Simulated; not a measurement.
# Where Mg_i (void) puts its levels in the gap of SiC (P6_3mc)

Aim: at which Fermi levels does Mg_i (void) in SiC (P6_3mc) change its charge? The model is a cell of 108 host atoms with 1 Mg put in.

Calculated with an electronic-structure code; place-levels on r2SCAN runs: charge-transition levels and formation energies with image-charge correction and potential alignment at the atomic sites; PAW set soft_1.

Experimental background.

“Charge spill-out and work function of few-layer graphene on SiC(0001)” (2018, arxiv:1806.04908) quotes from earlier work for SiC, 6H (bulk crystal, literature): band gap (indirect gap, experimental literature value) 3.03 eV [Literature value cited in passing in the theory part; temperature and measurement method …].

This is a report of a sequence of runs, with most program output left out.

## (1) Starting point

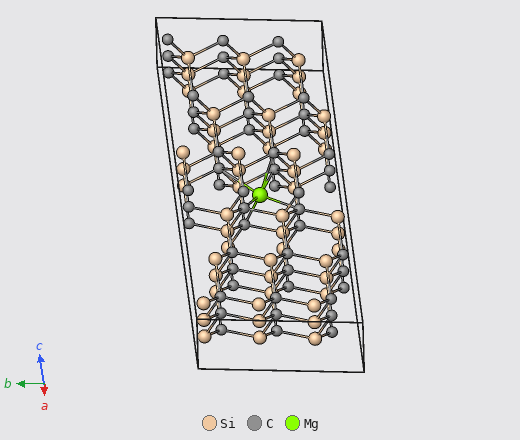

The cell as given, from a free direction (silicon light orange, carbon grey, magnesium green).

The cell holds 109 atoms: 54 Si, 54 C and 1 Mg. Its edges and angles: a = 9.236 Å, b = 9.236 Å, c = 15.108 Å, α = 90.0°, β = 90.0°, γ = 120.0°. It derives from SiC (space group P6_3mc). Nearest the centre at fractional (0.111, 0.222, 0.437): Mg109 at 0.00 Å, Si5 at 2.01 Å, Si53 at 2.01 Å, Si17 at 2.01 Å, C8 at 2.01 Å, C56 at 2.01 Å, C20 at 2.01 Å, Si74 at 2.37 Å.

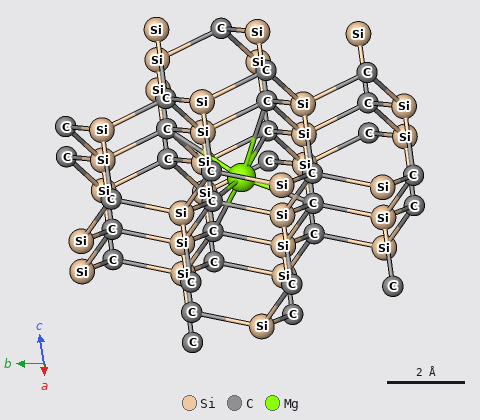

The atoms within 5 Å of the centre.

Known beforehand: the electronic dielectric constant, (7.09, 7.09, 7.35), and the static one, (10.43, 10.43, 10.95), computed on the host (DFPT, PBEsol, on the r2SCAN cell), and a cell off the functional's own equilibrium shifts the ionic part.

The cell's shortest repeat is 9.2 Å.

## (2) What was run first

A transition level is the Fermi level at which two charge states cost the same, so each charge needs its own total energy, at its own relaxed structure.

Each atom starts 0.05 Å or so off its site in a random direction: a symmetric start keeps its symmetry, and would miss off-centre moves and Jahn–Teller distortions. Forces are taken at one point at (¼, ¼, ¼). The cell holds 1 electron fewer than the neutral one, with a uniform background that keeps it neutral on the whole. The electron count is odd, so at least one spin is unpaired; this run locks the moment at 1 μB.

The sampling was tested on the host first: at the k-points planned (1x1x1 shifted 0.25 0.25 0.25) its energy lies -0.041 eV an atom from the dense-mesh value, a large miss, so this sampling is coarse for the host.

One state's input; the others differ in charge, spin, start and seed, and in occupations where the table says so.

qp1_M1.relax/input.yaml

```yaml
crystal:
  lattice:
    - [3.07866498, 0.0, 0.0]
    - [-1.53933249, 2.66620208, 0.0]
    - [0.0, 0.0, 15.1078644]
  atoms:
    - { symbol: Si, position: [0.33333333, 0.66666667, 0.8329854] }
    - { symbol: Si, position: [0.66666667, 0.33333333, 0.3329854] }
    - { symbol: Si, position: [0.66666667, 0.33333333, 0.66650102] }
    - { symbol: Si, position: [0.33333333, 0.66666667, 0.16650102] }
    - { symbol: Si, position: [0.0, 0.0, 0.49972248] }
    - { symbol: Si, position: [0.0, 0.0, 0.99972248] }
    - { symbol: C, position: [0.0, 0.0, 0.87436694] }
    - { symbol: C, position: [0.0, 0.0, 0.37436694] }
    - { symbol: C, position: [0.33333333, 0.66666667, 0.70799668] }
    - { symbol: C, position: [0.66666667, 0.33333333, 0.20799668] }
    - { symbol: C, position: [0.66666667, 0.33333333, 0.54152848] }
    - { symbol: C, position: [0.33333333, 0.66666667, 0.04152848] }
  supercell: [3, 3, 1]
  defects:
    - { interstitial: { symbol: Mg, position: [0.111111, 0.222222, 0.437048] } }
total_charge: 1
basis:
  ecutwfc: 500
  xc_grid: 2
hamiltonian:
  xc: r2scan
  pseudopotentials: { kind: paw, paw: { folder: soft_1 } }
kpoints:
  mp_grid: { grid: [1, 1, 1], shift: [0.25, 0.25, 0.25] }
magnetization:
  spin_polarized: true
  initial_magnetization: 1
  spin_locking: { lock_magnetization: hard }
scf:
  occupations: { method: fixed }
  max_iter: 100
output:
  forces: true
  charged_corrections:
    epsilon: [7.09, 7.09, 7.35]
    static_epsilon: [10.43, 10.43, 10.95]
relax:
  f_tol: 0.02
  max_steps: 80
  random_displacement: { amplitude: 0.05, seed: 441 }
checkpoint:
  write: "../qp1_M1.relax.run"
  compress: false
  write_wavefunctions: true
  write_every: 100000
```

Run with:

```bash
$ dft run input.yaml --threads 4 --pin off --max-ram 15073MiB --backend cpu --events-out ev --progress --plain --runs-dir out
```

Defect states can disperse in a cell of this size, so the energy is taken again at a 2×2×2 shifted mesh, on the relaxed structure.

The run of this state that the levels use, under r2SCAN:

qp1_M1.point/input.yaml

```yaml
crystal:
  checkpoint: "../qp1_M1.relax.run"
  host: checkpoint
total_charge: 1
basis:
  ecutwfc: 500
  xc_grid: 2
hamiltonian:
  xc: r2scan
  pseudopotentials: { kind: paw, paw: { folder: soft_1 } }
kpoints:
  mp_grid: { grid: [2, 2, 2], shift: [0.5, 0.5, 0.5] }
magnetization:
  spin_polarized: true
  initial_magnetization: 1
  spin_locking: { lock_magnetization: hard }
scf:
  occupations: { method: fermi_dirac, width: 0.01 }
  max_iter: 100
output:
  forces: true
  eigenvalues: true
  charged_corrections:
    epsilon: [7.09, 7.09, 7.35]
    static_epsilon: [10.43, 10.43, 10.95]
    defect_position: [0.111111, 0.222222, 0.437048]
  eigenstates: { localisation: true }
  populations: true
  efg: {}
checkpoint:
  read: "../qp1_M1.relax.run"
  write: "../qp1_M1.point.run"
  compress: false
  write_wavefunctions: false
  write_every: 100000
```

Relaxations under r2SCAN at one point at (¼, ¼, ¼); times on 4 threads of Arm Neoverse V1, shared host:

| charge | moment (μB) | occupations | outcome | steps | largest displacement against the far atoms (Å) | time |
| --- | --- | --- | --- | --- | --- | --- |
| 0 | 0 | fixed | converged | 12 | 0.24 | 6.8 min |
| +1 | 1 | fixed | converged | 10 | 0.23 | 14 min |
| +2 | 0 | fixed | converged | 7 | 0.21 | 4.2 min |
| 0 | 2 | fixed | converged | 6 | 0.24 | 9.5 min |

Single points under r2SCAN at a 2×2×2 shifted mesh; times on 4 threads of Arm Neoverse V1, shared host:

```csv
charge,moment (μB),occupations,outcome,time
0,0,fermi-dirac,converged,4.9 min
+1,1,fermi-dirac,converged,11 min
+2,0,fermi-dirac,converged,3.5 min
0,2,fermi-dirac,converged,10 min
```

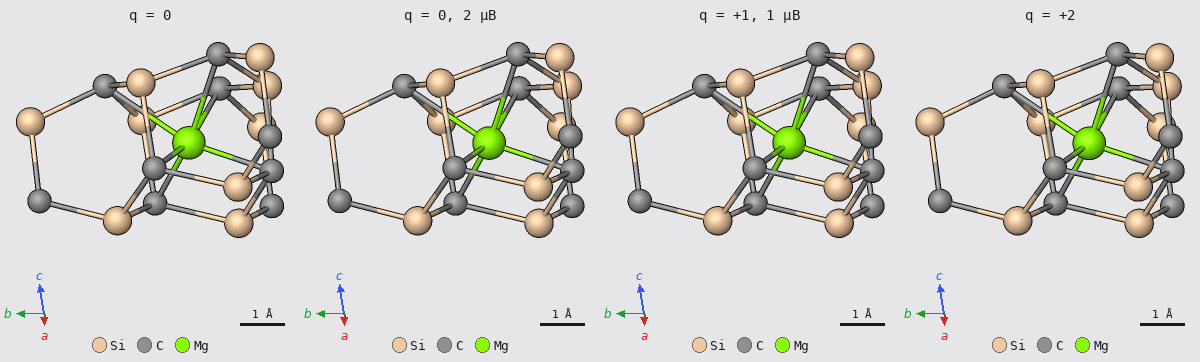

The structures near the centre after relaxation with r2SCAN, by charge.

Distances (Å) from Mg109 to the nearest atoms after relaxation with r2SCAN:

```
charge  moment (μB)      1.      2.      3.       4.       5.       6.
     0            0  C 2.02  C 2.02  C 2.03  Si 2.24  Si 2.25  Si 2.26
     0            2  C 2.02  C 2.02  C 2.03  Si 2.24  Si 2.25  Si 2.25
    +1            1  C 2.02  C 2.02  C 2.03  Si 2.24  Si 2.25  Si 2.25
    +2            0  C 2.02  C 2.02  C 2.02  Si 2.24  Si 2.24  Si 2.24
```

## (3) place-levels, r2SCAN

A charged cell interacts with its images and the background, and its potential has another zero than the host's. place-levels removes the first by a point-charge model, screened by the static dielectric constant since the ions have relaxed around the charge, and the second by comparing potentials at atoms far from the defect.

The host is a run of the defect-free crystal in the same cutoffs, grids and k-points, so that basis and sampling errors cancel in part in the differences. The host is run in a cell of 12 atoms on a matching mesh. Its band edges are searched through the zone by a band path, so the gap is smaller than, or equal to, that on the mesh. Chemical potentials are energies per atom of Mg (hcp), run with the same functional and cutoff.

levels.point.yaml

```yaml
host:
  run: host.point.run
states: [q0.point.run, qp1_M1.point.run, qp2.point.run, q0_M2.point.run]
geometry_from:
  q0.point.run: q0.relax.run
  qp1_M1.point.run: qp1_M1.relax.run
  qp2.point.run: qp2.relax.run
  q0_M2.point.run: q0_M2.relax.run
  host.point.run: host.relax.run
chemical_potentials:
  Mg:
    energy: -1926.407918
    dataset: "<sha256 of the dataset>"
epsilon: [7.09, 7.09, 7.35]
static_epsilon: [10.43, 10.43, 10.95]
vertical:
  - { from: qp1_M1.point.run, to: qp1_M1.point_neutral.run }
  - { from: qp2.point.run, to: qp2.point_neutral.run }
```

Run with:

```bash
$ dft place-levels levels.point.yaml -- --threads 4 --pin off --max-ram 15073MiB
```

It took 0.55 s on 4 threads of Arm Neoverse V1, shared host.

Levels between the charges placed, in eV above the valence top:

```csv
,gap (eV),(+2/+1),(+1/0)
r2SCAN,2.37,2.14,2.43
```

Corrections by state:

| charge | moment (μB) | image terms and alignment (eV) | band filling (eV) | ε used | over the lowest of its charge, as the program ranks them, band filling apart (eV) |
| --- | --- | --- | --- | --- | --- |
| +2 | 0.0 | 0.946 | - | principal values (10.43, 10.43, 10.95) | 0.000 |
| +1 | 1.0 | 0.356 | - | principal values (10.43, 10.43, 10.95) | 0.000 |
| 0 | 0.0 | 0.000 | - | - | 0.000 |
| 0 | 2.0 | 0.000 | - | - | 0.042 |

The charged structures listed were also run neutral, and place-levels reads from each pair, by the potential or the spins, how wide the charge is by which they differ; that can be the carrier of either run.

```
charge  rms radius (Å)  spread where it is widest against the cell (Å)  wide from (Å)  reading
    +2             6.4                                            3.45           1.39     wide
    +1             6.5                                            3.47           1.39     wide
```

The neutral runs of these pairs need not share the spin of the lowest neutral state, and very wide values only mean spread over the cell.

From the program's caveats on the states, each cut to its opening words:

- charge +2, +1 (1 μB): how wide its charge is, is not read beside other atoms or cores, and a band state would take no correction
- charge +1 (1 μB): its alignment with the host at atomic sites is doubtful: the mean over the far sites moves by -0.0898 eV from their farther parts to their nearer, more than [...]
- charge +1 (1 μB): the host's ions (past the first shell or, of a walk that freed a part, those that it held) aren't shown at rest: they stand up to 0.104 Å off their sites, 2.75 [...]
- charge +1 (1 μB): its sublattices stand up to 0.0259 Å off the host's, which by the two runs' forces adds about +0.02 eV to its energy against the host's, and moves the band [...]
- charge +1 (1 μB): its moments are held at its close (magnetization.spin_locking), by a field of 0.051 eV a Bohr magneton, and its energy and levels are of the state that this [...]
- charge +1 (1 μB), 0 (2 μB): flagged: stability check not made
- charge 0: its alignment with the host at atomic sites is doubtful: the mean over the far sites moves by -0.1522 eV from their farther parts to their nearer, more than [...]
- charge 0: its sublattices stand up to 0.0301 Å off the host's, which by the two runs' forces adds about +0.07 eV to its energy against the host's, and moves the band [...]
- charge 0: its displacements don't fall off away from the defect: farther atoms stand 0.014 Å off the host's places
- charge 0 (2 μB): its alignment with the host at atomic sites is doubtful: the mean over the far sites moves by -0.1619 eV from their farther parts to their nearer, more than [...]
- charge 0 (2 μB): its sublattices stand up to 0.0243 Å off the host's, which by the two runs' forces adds about +0.04 eV to its energy against the host's, and moves the band [...]
- charge 0 (2 μB): its displacements don't fall off away from the defect: farther atoms stand 0.012 Å off the host's places
- charge 0 (2 μB): its moments are held at its close (magnetization.spin_locking), by a field of 0.052 eV a Bohr magneton, and its energy and levels are of the state that this [...]

The host's formation energy from the elements is -0.356 eV per atom; it sets how far the chemical potentials can move.

Limit set by the element alone; other compounds of these elements are not counted. Chemical potentials from the elements' reference states: C 0.00 eV, Si -0.71 eV, Mg 0.00 eV. Formation energies (C-rich), with the Fermi level at the valence top and at the conduction bottom (gap 2.37 eV):

```csv
charge,at valence top (eV),at conduction bottom (eV),correction included (eV)
+2,3.12,7.86,0.95
+1,5.26,7.63,0.36
0,7.69,7.69,0.00
```

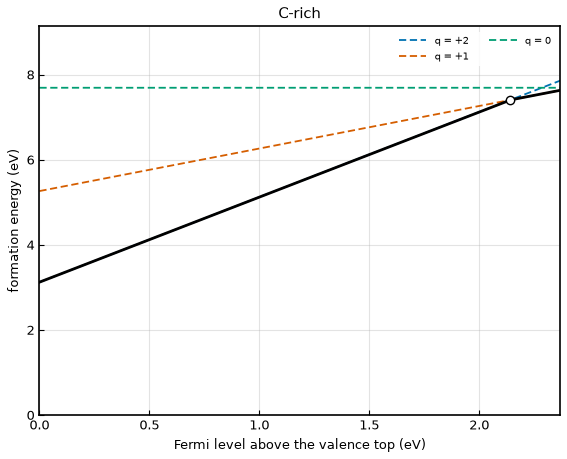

Formation energy against Fermi level; the thick line follows the lowest charge state and circles mark the transition levels.

Limit set by the element alone; other compounds of these elements are not counted. Chemical potentials from the elements' reference states: Si 0.00 eV, C -0.71 eV, Mg 0.00 eV. Formation energy by charge state (Si-rich; gap 2.37 eV):

```csv
charge,at valence top (eV),at conduction bottom (eV),correction included (eV)
+2,3.12,7.86,0.95
+1,5.26,7.63,0.36
0,7.69,7.69,0.00
```

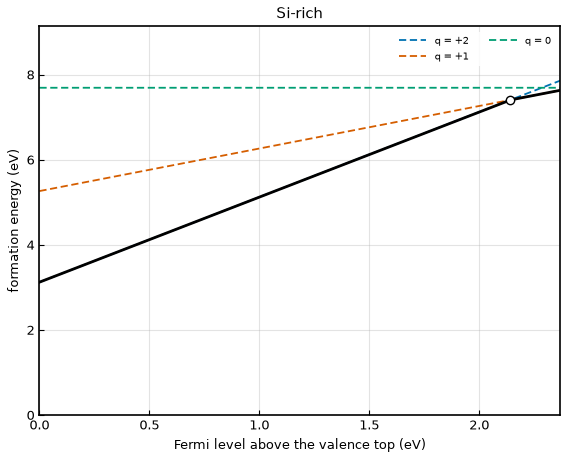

Formation energy against Fermi level; the thick line follows the lowest charge state and circles mark the transition levels.

The charge transition levels (eV, zero at the valence-band top of the host):

```csv
,conduction bottom,valence top
Mg_i (void),2.37,0.00
```

|  | level | energy (eV) |
| --- | --- | --- |
| Mg_i (void) | (+2/+1) | 2.14 |
| Mg_i (void) | (+1/0) | 2.43 |

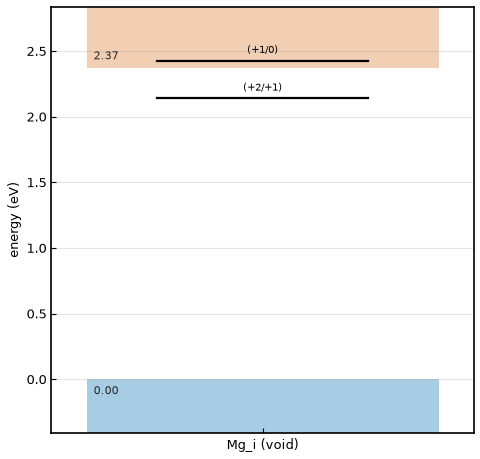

Charge transition levels. Shaded: valence and conduction bands.

## (4) Effect of the sampling

The relaxations' own energies give the levels at their sampling, for comparison.

levels.relax_mesh.yaml

```yaml
host:
  run: host.relax.run
states: [q0.relax.run, qp1_M1.relax.run, qp2.relax.run, q0_M2.relax.run]
chemical_potentials:
  Mg:
    energy: -1926.407918
    dataset: "<sha256 of the dataset>"
```

Run with:

```bash
$ dft place-levels levels.relax_mesh.yaml -- --threads 4 --pin off --max-ram 15073MiB
```

The job ended after 0.19 s (4 threads).

Levels between neighbouring charges, in eV above the valence top:

|  | gap (eV) | (+2/+1) | (+1/0) |
| --- | --- | --- | --- |
| one point at (¼, ¼, ¼) | 2.38 | 2.23 | 2.42 |
| a 2×2×2 shifted mesh | 2.37 | 2.14 | 2.43 |

Going from one point at (¼, ¼, ¼) to a 2×2×2 shifted mesh moves the levels that carry no band-filling term by up to 0.09 eV and formation energies against the elements by up to 0.04 eV; band-filling terms, which differ between samplings, are in these energies.

## (5) Outcome

```
gap of the host                                                          : 2.37 eV (r2SCAN)
level (plus 2/plus 1)                                                    : 2.14 eV above the valence top
level (plus 1/0)                                                         : 2.43 eV above the valence top, past the conduction bottom
lowest of the charges placed, just above the valence top (0.02 eV)       : +2
lowest of the charges placed, just below the conduction bottom (0.02 eV) : +1
lowest formation energy at mid-gap of the charges run, C-rich            : 5.49 eV
lowest formation energy at mid-gap of the charges run, Si-rich           : 5.49 eV
standing of these levels                                                 : doubtful, see below
```

**Reading.** Of the charges placed (0, +1 and +2), the lowest changes at 2.14 eV (+2/+1) above the valence top, in a gap of 2.37 eV. A neutral run at a charged structure lies 0.06 eV below the neutral state placed. Unless it holds a band carrier, charge 0 isn't at its lowest here, and with that energy the steps would read (+1/0) 2.37 eV, which can change which charges are lowest. (+2/+1) lies nearer to a band edge than the share of the finite-size correction in it (0.59 eV), and that correction holds for a localised charge alone. (+1/0) lies 0.06 eV from a band edge, less than the doubt on such levels. Charges above +2 and below 0 were not placed, so these runs say nothing of levels that involve them. States placed: +2 at 0 μB; +1 at 1 μB; 0 at 0 μB and 2 μB. Other spin states or structures, where not listed, weren't placed. Mg is taken at its element; compounds, which aren't counted here, bound the chemical potentials and would shift these formation energies. Going from one point at (¼, ¼, ¼) to a 2×2×2 shifted mesh moves the levels that carry no band-filling term by up to 0.09 eV and formation energies against the elements by up to 0.04 eV; band-filling terms, which differ between samplings, are in these energies. The program doubts the alignment of potentials for at least one state, a sign that the cell is small. Keep in mind: r2SCAN makes the gap too small and tends to spread out bound carriers; force components of up to 0.25 eV/Å remain in a run at the final settings.

Comparison with the measured values:

```
                             quantity  measured           r2SCAN
band gap (least gap of the host) (eV)      3.03  2.37 (-0.66 eV)
```

Measured values from arxiv:1806.04908 (2018).

How well it matches: The band gap is off by -0.66 eV: a clear miss. Local and semilocal functionals usually give gaps below the measured ones. Zero-point and thermal motion shift the measured gap.

[Logs are printed without paths, hosts, clocks, repeated set-up lines and the standing remarks that a program may print on its own settings, such as how far it seeks lower states.]

[Hosts, paths, dates, database ids (printed as entryN), source tags and the programs' standing remarks are cut or masked in the printed files.]

[Where a table of states has a column of steps, it counts the stored structures, which are thinned; the runs took as many ionic steps or more.]

[A defect's name tells the site on which it was built; relaxed atoms can leave that site.]

[For some hosts the program warned that the k-mesh of the response run may be too coarse for force constants and the static dielectric constant; such warnings are not shown here.]
